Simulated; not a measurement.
# GaP: from ε₂ to the dielectric constant ε∞

GaP, cubic, space group F4̄3m (No. 216), a = 5.439 Å. The program computed the response with PBEsol, from independent transitions between the bands, on a mesh of 12 × 12 × 12 k-points with the bands interpolated in between, with Gaussian lines of 0.17 eV full width.

By the Kramers–Kronig relation, ε₂ at all energies fixes ε₁ at zero, which with the ions held still is ε∞.

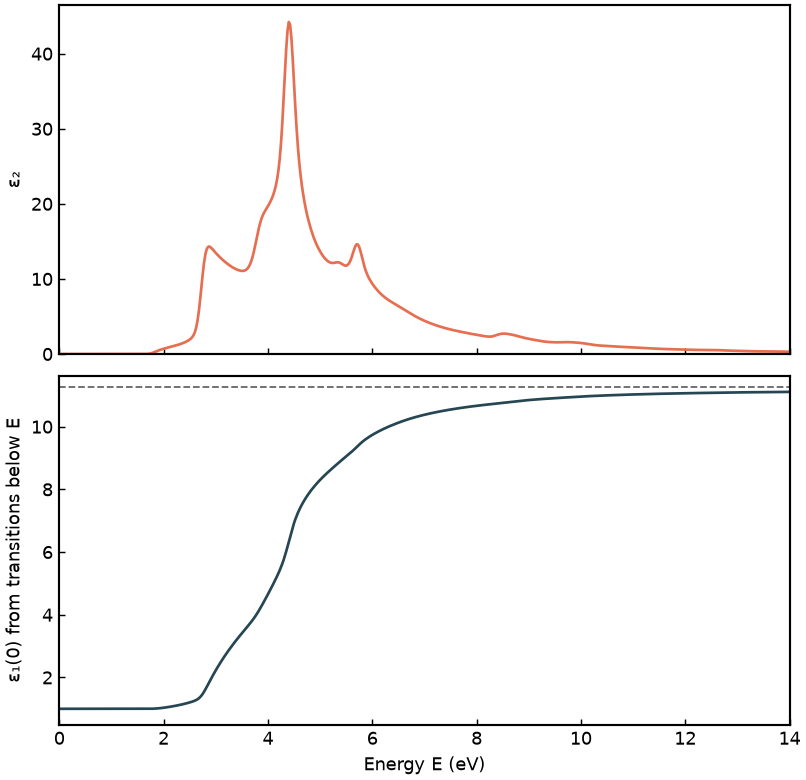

The lower curve adds up the transitions by ε₁(0) = 1 + (2/π) ∫ ε₂(E)/E dE, from zero to the energy on the axis. The dashed line marks where the run's own curve of ε₁ starts, 11.26. Half of what exceeds 1 is reached at 4.4 eV; transitions above 8 eV add 0.59. The integral ends at 11.11, so a small part comes from transitions beyond the plot. Weighted with E instead of 1/E, the same integral counts electrons: up to 14 eV it comes to 7.0 electrons for each GaP.

Local fields, left out here, as a rule lower ε∞. The attraction between electron and hole is left out; it would move strength to lower energies. PBEsol as a rule gives too small a gap, and with it too large a dielectric constant.

Cost of the run (SCF, optical response and bands, PBEsol, GaP, 2 atoms, k-mesh 7×7×7, cutoff 420 eV, dense mesh 12×12×12): 7.5 s of wall time on 4 threads of Arm Neoverse V1, shared host.
